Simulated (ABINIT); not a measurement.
## LiH2N (P-42_1m): changed settings of a GW run in ABINIT

Aim: change inputs of a GW run on LiH2N (P-42_1m) and see what moves.

Main program and level: ABINIT 10.8.3; LDA and many-body steps on it, plane waves.

### Step 1. Set-up

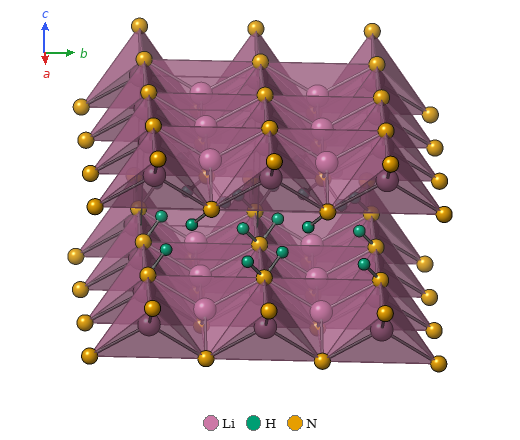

The starting structure, seen slightly off an axis (lithium pink, hydrogen teal, nitrogen orange). 3×2×1 cells are drawn. Some periodic images of atoms are drawn too.

The cell and positions are those that the Materials Project relaxed with its own functionals (PBE, PBE+U or r2SCAN), kept fixed.

### Step 2. Screening, 2×2×2 mesh, 30 bands, screening to 87.1 eV

This step: ABINIT 10.8.3; RPA screening on LDA, plane waves, norm-conserving pseudopotentials.

The RPA dielectric matrix is built and inverted for each q.

File run.abi:

```
acell 3*1.0 Angstrom
rprim 
  3.549629640000 0.000000000000 0.000000000000
  0.000000000000 3.549629640000 0.000000000000
  0.000000000000 0.000000000000 4.747717750000
ntypat 3
znucl 3 1 7
natom 8
typat 1 1 2 2 2 2 3 3
xred 
  0.500000000000 0.500000000000 0.000000000000
  0.000000000000 0.000000000000 0.000000000000
  0.155680380000 0.655680380000 0.640877360000
  0.344319620000 0.155680380000 0.359122640000
  0.844319620000 0.344319620000 0.640877360000
  0.655680380000 0.844319620000 0.359122640000
  0.000000000000 0.500000000000 0.780522380000
  0.500000000000 0.000000000000 0.219477620000
pp_dirpath "pseudos"
pseudos "Li.upf, H.upf, N.upf"
ecut 36
ngkpt 2 2 2
nshiftk 1
shiftk 0 0 0
kptopt 1
chksymbreak 0
istwfk *1
occopt 1
irdwfk 1
optdriver 3
nband 30
ecuteps 3.2
inclvkb 2
awtr 1
symchi 1
indata_prefix "in"
outdata_prefix "out"
tmpdata_prefix "tmp"
```

Launch:

```bash
> OMP_NUM_THREADS=1 mpirun -n 4 abinit run.abi > log
```

Output:

```text
.Version 10.8.3 of ABINIT. v10.8.2 released Aug 2026.

 Symmetries : space group P-4 2_1 m (#113); Bravais tP (primitive tetrag.)
[... echo of the input left out ...]
== DATASET  1 ==================================================================
-   mpi_nproc: 4, omp_nthreads: 1 (-1 if OMP is not activated)

--- !DatasetInfo
iteration_state: {dtset: 1, }
dimensions: {natom: 8, nkpt: 6, mband: 30, nsppol: 1, nspinor: 1, nspden: 1, mpw: 4184, }
cutoff_energies: {ecut:  36.0, pawecutdg:  -1.0, }
electrons: {nelect:   2.00000000E+01, charge:   0.00000000E+00, occopt:   1.00000000E+00, tsmear:   1.00000000E-02, }

 SCREENING: Calculation of the susceptibility and dielectric matrices

 Based on a program developped by R.W. Godby, V. Olevano, G. Onida, and L. Reining.
 Incorporated in ABINIT by V. Olevano, G.-M. Rignanese, and M. Torrent.
.Using double precision arithmetic ; gwpc =  8

[... cell and pseudopotentials left out ...]
--------------------------------------------------------------------------------

 ==== K-mesh for the wavefunctions ====
 Number of points in the irreducible wedge :     6
[... list of points left out ...]
 Together with  8 symmetry operations and time-reversal symmetry
 yields     8 points in the full Brillouin Zone.

 ==== Q-mesh for the screening function ====
 Number of points in the irreducible wedge :     6
[... list of points left out ...]
 Together with  8 symmetry operations and time-reversal symmetry
 yields     8 points in the full Brillouin Zone.

 setmesh: FFT mesh size selected  =    24x   24x   32
          total number of points  =        18432

 vcoul_init : cutoff-mode = AUXILIARY_FUNCTION
 q-points for optical limit:   1
     1)      0.000010    0.000020    0.000030

- screening: taking advantage of time-reversal symmetry
- Maximum band index for partially occupied states nbvw = 10
- Remaining bands to be divided among processors   nbcw = 20
- Number of bands treated by each node ~5

 Number of electrons calculated from density =   20.0000; Expected =   20.0000
 average of density, n =  0.049543
 r_s =    1.6891
 omega_plasma =   21.4707 [eV]

 calculating chi0 at frequencies [eV] :
  1    0.000000E+00    0.000000E+00
  2    0.000000E+00    2.147073E+01

--------------------------------------------------------------------------------
  q-point number  1        q = ( 0.000000, 0.000000, 0.000000) [r.l.u.]
--------------------------------------------------------------------------------
[... chi0 elements left out ...]
 For q-point:  0.000010 0.000020 0.000030
  dielectric constant =   3.1215
  dielectric constant without local fields =   3.4288

  Average fulfillment of the sum rule on Im[epsilon] for q-point    1 :     32.40  [%]
[... wings left out ...]
  q-point number  2        q = ( 0.500000, 0.000000, 0.000000) [r.l.u.]
--------------------------------------------------------------------------------
[... chi0 elements left out ...]
  Average fulfillment of the sum rule on Im[epsilon] for q-point    2 :     43.16  [%]

 [... 4 further q-points ...]
```

Run time: 3.3 s. Hardware: 4 MPI ranks of Arm Neoverse V1, shared host; peak memory 0.45 GiB; 13 s of CPU time.

This step gave:

```yaml
eps_infinity_with_local_fields_on_this_mesh_along_the_program_s_q_direction: 3.122
the_same_without_local_fields: 3.429
plasma_frequency: 21.47 eV
plane_waves_in_the_screening_matrix: 123
```

Local fields lower ε∞ by 9 %. On a Γ-centred mesh this coarse the value itself is usually too large, while a short band sum pulls it down.

### Step 3. Base

The self-energy is evaluated for the states that the input lists, and the levels follow from it, in one-shot runs by the linearised quasiparticle equation.

This step: G0W0 on LDA, plane waves, norm-conserving pseudopotentials.

run.abi: that of step 2 with these lines changed.

```diff
@@ -29,8 +29,15 @@
 irdwfk 1
-optdriver 3
+optdriver 4
 nband 30
+gwcalctyp 0
+ecutsigx 36
+symsigma 1
+nkptgw 1
+kptgw 
+  0.0000000000 0.0000000000 0.0000000000
+bdgw 
+  9 12
 ecuteps 3.2
-inclvkb 2
-awtr 1
-symchi 1
+irdscr 1
+ppmodel 1
 indata_prefix "in"
```

Output:

```text
.Version 10.8.3 of ABINIT. v10.8.2 released Aug 2026.

 Symmetries : space group P-4 2_1 m (#113); Bravais tP (primitive tetrag.)
[... echo of the input left out ...]
== DATASET  1 ==================================================================
-   mpi_nproc: 4, omp_nthreads: 1 (-1 if OMP is not activated)

--- !DatasetInfo
iteration_state: {dtset: 1, }
dimensions: {natom: 8, nkpt: 6, mband: 30, nsppol: 1, nspinor: 1, nspden: 1, mpw: 4184, }
cutoff_energies: {ecut:  36.0, pawecutdg:  -1.0, }
electrons: {nelect:   2.00000000E+01, charge:   0.00000000E+00, occopt:   1.00000000E+00, tsmear:   1.00000000E-02, }

 SIGMA: Calculation of the GW corrections

 Based on a program developped by R.W. Godby, V. Olevano, G. Onida, and L. Reining.
 Incorporated in ABINIT by V. Olevano, G.-M. Rignanese, and M. Torrent.
.Using double precision arithmetic ; gwpc =  8

[... cell and pseudopotentials left out ...]
--------------------------------------------------------------------------------

 ==== K-mesh for the wavefunctions ====
 Number of points in the irreducible wedge :     6
[... list of points left out ...]
 Together with  8 symmetry operations and time-reversal symmetry
 yields     8 points in the full Brillouin Zone.

 ==== Q-mesh for screening function ====
 Number of points in the irreducible wedge :     6
[... list of points left out ...]
 Together with  8 symmetry operations and time-reversal symmetry
 yields     8 points in the full Brillouin Zone.

 vcoul_init : cutoff-mode = AUXILIARY_FUNCTION
 q-points for optical limit:   1
     1)      0.000010    0.000020    0.000030
 setmesh: FFT mesh size selected  =    40x   40x   50
          total number of points  =        80000

 Number of electrons calculated from density =   20.0000; Expected =   20.0000
 average of density, n =  0.049543
 r_s =    1.6891
 omega_plasma =   21.4707 [eV]

 === KS Band Gaps ===
  >>>> For spin  1
   Minimum direct gap =   3.3082 [eV], located at k-point      :   0.0000  0.0000  0.0000
   Fundamental gap    =   3.3082 [eV], Top of valence bands at :   0.0000  0.0000  0.0000
                                       Bottom of conduction at :   0.0000  0.0000  0.0000
 SIGMA fundamental parameters:
 PLASMON POLE MODEL  1
 number of plane-waves for SigmaX                 4173
 number of plane-waves for SigmaC and W            123
 number of plane-waves for wavefunctions          4173
 number of bands                                    30
 number of independent spin polarizations            1
 number of spinorial components                      1
 number of k-points in IBZ                           6
 number of q-points in IBZ                           6
 number of symmetry operations                       8
 number of k-points in BZ                            8
 number of q-points in BZ                            8
 number of frequencies for dSigma/dE                 9
 frequency step for dSigma/dE [eV]                0.25
 number of omega for Sigma on real axis              0
 max omega for Sigma on real axis  [eV]           0.00
 zcut for avoiding poles [eV]                     0.10

 EPSILON^-1 parameters (SCR file):
 dimension of the eps^-1 matrix on file            123
 dimension of the eps^-1 matrix used               123
 number of plane-waves for wavefunctions          4173
 number of bands                                    30
 number of q-points in IBZ                           6
 number of frequencies                               2
 number of real frequencies                          1
 number of imag frequencies                          1

 matrix elements of self-energy operator (all in [eV])

 Perturbative Calculation

--- !SelfEnergy_ee
iteration_state: {dtset: 1, }
kpoint     : [   0.000,    0.000,    0.000, ]
spin       : 1
KS_gap     :    3.308
QP_gap     :    5.514
Delta_QP_KS:    2.206
data: !SigmaeeData |
     Band     E0 <VxcDFT>   SigX SigC(E0)      Z dSigC/dE  Sig(E)    E-E0       E
        9  -0.200 -15.878 -20.189   3.813   0.797  -0.255 -16.275  -0.397  -0.597
       10  -0.200 -15.878 -20.189   3.813   0.797  -0.255 -16.275  -0.397  -0.597
       11   3.108 -10.289  -5.393  -2.754   0.844  -0.184  -8.481   1.809   4.917
       12   4.922  -7.755  -2.832  -2.884   0.858  -0.166  -6.006   1.749   6.670

== END DATASET(S) ==============================================================
================================================================================

 -outvars: echo values of variables after computation  --------
           etotal      0.0000000000E+00
            nband          30
             nkpt           6
          spgroup         113
 [... the other variables as echoed above ...]

 Calculation completed.
```

Run time: 2.5 s. Hardware: 4 MPI ranks; peak memory 0.12 GiB.

This step gave:

* G0W0 gap on the points computed: 5.514 eV
* starting gap on the mesh: 3.308 eV
* k of the valence top: 0, 0, 0
* k of the conduction bottom: 0, 0, 0
* Z at the valence top: 0.797
* Z at the conduction bottom: 0.844
* least direct G0W0 gap on the computed points: 5.514 eV

The gap on the mesh goes from 3.31 eV to 5.51 eV, a correction of +2.21 eV.

### Step 4. Exchange cutoff

run.abi: that of step 3 with these lines changed.

```diff
@@ -32,3 +32,3 @@
 gwcalctyp 0
-ecutsigx 36
+ecutsigx 72
 symsigma 1
```

Output:

```text
.Version 10.8.3 of ABINIT. v10.8.2 released Aug 2026.

 Symmetries : space group P-4 2_1 m (#113); Bravais tP (primitive tetrag.)
[... echo of the input left out ...]
== DATASET  1 ==================================================================
-   mpi_nproc: 4, omp_nthreads: 1 (-1 if OMP is not activated)

--- !DatasetInfo
iteration_state: {dtset: 1, }
dimensions: {natom: 8, nkpt: 6, mband: 30, nsppol: 1, nspinor: 1, nspden: 1, mpw: 4184, }
cutoff_energies: {ecut:  36.0, pawecutdg:  -1.0, }
electrons: {nelect:   2.00000000E+01, charge:   0.00000000E+00, occopt:   1.00000000E+00, tsmear:   1.00000000E-02, }

 SIGMA: Calculation of the GW corrections

 Based on a program developped by R.W. Godby, V. Olevano, G. Onida, and L. Reining.
 Incorporated in ABINIT by V. Olevano, G.-M. Rignanese, and M. Torrent.
.Using double precision arithmetic ; gwpc =  8

[... cell and pseudopotentials left out ...]
--------------------------------------------------------------------------------

 ==== K-mesh for the wavefunctions ====
 Number of points in the irreducible wedge :     6
[... list of points left out ...]
 Together with  8 symmetry operations and time-reversal symmetry
 yields     8 points in the full Brillouin Zone.

 ==== Q-mesh for screening function ====
 Number of points in the irreducible wedge :     6
[... list of points left out ...]
 Together with  8 symmetry operations and time-reversal symmetry
 yields     8 points in the full Brillouin Zone.

 vcoul_init : cutoff-mode = AUXILIARY_FUNCTION
 q-points for optical limit:   1
     1)      0.000010    0.000020    0.000030
 setmesh: FFT mesh size selected  =    48x   48x   64
          total number of points  =       147456

 Number of electrons calculated from density =   20.0000; Expected =   20.0000
[...]
number of k-points in IBZ                           6
 number of q-points in IBZ                           6
 number of symmetry operations                       8
 number of k-points in BZ                            8
 number of q-points in BZ                            8
 number of frequencies for dSigma/dE                 9
 frequency step for dSigma/dE [eV]                0.25
 number of omega for Sigma on real axis              0
 max omega for Sigma on real axis  [eV]           0.00
 zcut for avoiding poles [eV]                     0.10

 EPSILON^-1 parameters (SCR file):
 dimension of the eps^-1 matrix on file            123
 dimension of the eps^-1 matrix used               123
 number of plane-waves for wavefunctions          4173
 number of bands                                    30
 number of q-points in IBZ                           6
 number of frequencies                               2
 number of real frequencies                          1
 number of imag frequencies                          1

 matrix elements of self-energy operator (all in [eV])

 Perturbative Calculation

--- !SelfEnergy_ee
iteration_state: {dtset: 1, }
kpoint     : [   0.000,    0.000,    0.000, ]
spin       : 1
KS_gap     :    3.308
QP_gap     :    5.514
Delta_QP_KS:    2.206
data: !SigmaeeData |
     Band     E0 <VxcDFT>   SigX SigC(E0)      Z dSigC/dE  Sig(E)    E-E0       E
        9  -0.200 -15.878 -20.190   3.813   0.797  -0.255 -16.276  -0.398  -0.598
       10  -0.200 -15.878 -20.190   3.813   0.797  -0.255 -16.276  -0.398  -0.598
       11   3.108 -10.289  -5.393  -2.754   0.844  -0.184  -8.481   1.809   4.917
       12   4.922  -7.755  -2.832  -2.884   0.858  -0.166  -6.006   1.749   6.670

== END DATASET(S) ==============================================================
================================================================================

 -outvars: echo values of variables after computation  --------
           etotal      0.0000000000E+00
            nband          30
             nkpt           6
          spgroup         113
 [... the other variables as echoed above ...]

 Calculation completed.
```

It took 2.8 s on 4 MPI ranks; peak memory 0.16 GiB.

Numbers from this step:

```
G0W0 gap on the points computed              : 5.515 eV
starting gap on the mesh                     : 3.308 eV
k of the valence top                         : 0, 0, 0
k of the conduction bottom                   : 0, 0, 0
Z at the valence top                         : 0.797
Z at the conduction bottom                   : 0.844
least direct G0W0 gap on the computed points : 5.515 eV
```

### Step 5. No symmetry in the self-energy

run.abi: that of step 4 with these lines changed.

```diff
@@ -32,4 +32,4 @@
 gwcalctyp 0
-ecutsigx 72
-symsigma 1
+ecutsigx 36
+symsigma 0
 nkptgw 1
```

Output:

```text
.Version 10.8.3 of ABINIT. v10.8.2 released Aug 2026.

 Symmetries : space group P-4 2_1 m (#113); Bravais tP (primitive tetrag.)
[... echo of the input left out ...]
== DATASET  1 ==================================================================
-   mpi_nproc: 4, omp_nthreads: 1 (-1 if OMP is not activated)

--- !DatasetInfo
iteration_state: {dtset: 1, }
dimensions: {natom: 8, nkpt: 6, mband: 30, nsppol: 1, nspinor: 1, nspden: 1, mpw: 4184, }
cutoff_energies: {ecut:  36.0, pawecutdg:  -1.0, }
[...]
10  -0.200 -15.878 -20.189   3.811   0.797  -0.255 -16.276  -0.398  -0.598
       11   3.108 -10.289  -5.393  -2.754   0.844  -0.184  -8.481   1.809   4.917
       12   4.922  -7.755  -2.832  -2.884   0.858  -0.166  -6.006   1.749   6.670

== END DATASET(S) ==============================================================
================================================================================

 -outvars: echo values of variables after computation  --------
           etotal      0.0000000000E+00
            nband          30
             nkpt           6
          spgroup         113
 [... the other variables as echoed above ...]

 Calculation completed.
```

Elapsed: 2.6 s, on 4 MPI ranks; peak memory 0.12 GiB; 9.9 s of CPU time.

This step gave:

```yaml
g0w0_gap_on_the_points_computed: 5.512 eV
starting_gap_on_the_mesh: 3.308 eV
k_of_the_valence_top: 0, 0, 0
k_of_the_conduction_bottom: 0, 0, 0
least_direct_g0w0_gap_on_the_computed_points: 5.512 eV
```

Against G0W0 in ABINIT (2×2×2 mesh, 30 bands, screening to 87.1 eV, Godby-Needs plasmon pole), the gap moves by −0.002 eV.

### Step 6. Broadening of the poles

run.abi: that of step 5 with these lines changed.

```diff
@@ -33,3 +33,3 @@
 ecutsigx 36
-symsigma 0
+symsigma 1
 nkptgw 1
@@ -42,2 +42,3 @@
 ppmodel 1
+zcut 0.01 eV
 indata_prefix "in"
```

Output:

```text
.Version 10.8.3 of ABINIT. v10.8.2 released Aug 2026.

 Symmetries : space group P-4 2_1 m (#113); Bravais tP (primitive tetrag.)
[... echo of the input left out ...]
== DATASET  1 ==================================================================
-   mpi_nproc: 4, omp_nthreads: 1 (-1 if OMP is not activated)

--- !DatasetInfo
iteration_state: {dtset: 1, }
dimensions: {natom: 8, nkpt: 6, mband: 30, nsppol: 1, nspinor: 1, nspden: 1, mpw: 4184, }
cutoff_energies: {ecut:  36.0, pawecutdg:  -1.0, }
[...]
10  -0.200 -15.878 -20.189   3.813   0.797  -0.255 -16.275  -0.397  -0.597
       11   3.108 -10.289  -5.393  -2.754   0.844  -0.184  -8.481   1.809   4.917
       12   4.922  -7.755  -2.832  -2.884   0.858  -0.166  -6.006   1.749   6.670

== END DATASET(S) ==============================================================
================================================================================

 -outvars: echo values of variables after computation  --------
           etotal      0.0000000000E+00
            nband          30
             nkpt           6
          spgroup         113
 [... the other variables as echoed above ...]

 Calculation completed.
```

Elapsed: 2.5 s, on 4 MPI ranks; peak memory 0.12 GiB; 9.6 s of CPU time.

Numbers from this step:

| Quantity | Value |
| --- | --- |
| G0W0 gap on the points computed | 5.514 eV |
| starting gap on the mesh | 3.308 eV |
| k of the valence top | 0, 0, 0 |
| k of the conduction bottom | 0, 0, 0 |
| least direct G0W0 gap on the computed points | 5.514 eV |

Against G0W0 in ABINIT (2×2×2 mesh, 30 bands, screening to 87.1 eV, Godby-Needs plasmon pole), the gap moves by +0.000 eV.

(Part 1 of 2 ends here.)

[Paths, hosts, dates, memory and timing lines, banners, echoed tables and standing remarks are left out of the program output.]

[Logs are printed without paths, hosts, clocks, repeated set-up lines and the standing remarks that a program may print on its own settings, such as how far it seeks lower states.]

[Runs of the session that timed out or met a known fault of the program may be left out.]

[Hosts, paths, dates, database ids (printed as entryN), source tags and the programs' standing remarks are cut or masked in the printed files.]

[G0W0 gaps are taken among the corrected bands and points alone; a level outside them can change the order at an edge.]

[Where the unnamed code stands beside ABINIT at settings called matched, ABINIT's density can come from a denser mesh and the files from another edition; pairs whose starting gaps differed by over 0.03 eV were left out, so agreement reads better than it is.]
